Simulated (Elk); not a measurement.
# KI: which peaks come from the k-mesh?

KI in the cubic space group Fm3̄m, with a = 7.066 Å. Two runs with PBEsol in Elk differ in the mesh of k-points alone. The plot shows ε₂, with Lorentzian lines of 0.20 eV full width.

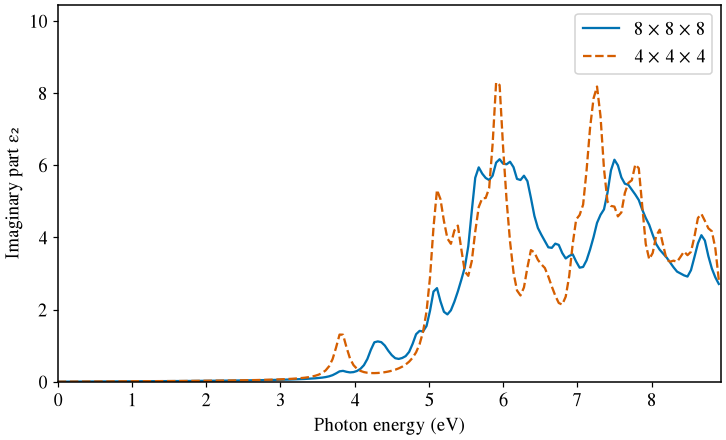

The two curves differ by up to 46 % of the tallest peak. The coarse mesh has peaks at 3.8, 5.1 and 7.3 eV where the fine one gives less than two thirds of the height. With few points each transition shows as a line of its own, so such peaks belong largely to the sampling, not to the crystal. The finer curve still shows ripples too, so it isn't settled either. The dielectric constant ε∞ is less sensitive: 3.26 on the coarse mesh and 3.23 on the fine one.

Unless a measurement is named, the values are calculated.

Measured cost of this study's runs, whether or not they are used above (Elk, PBEsol, LAPW, KI, 2 atoms), all on 4 threads of Arm Neoverse V1, shared host:

| run | k-mesh | wall time |
| --- | --- | --- |
| SCF | 8×8×8 | 11 s |
| independent-particle spectrum | 8×8×8 | 0.87 s |
| SCF | 4×4×4 | 5.2 s |
| independent-particle spectrum | 4×4×4 | 0.45 s |

Each time is that of one step. Some steps read the files of earlier runs, which need not all be listed here.
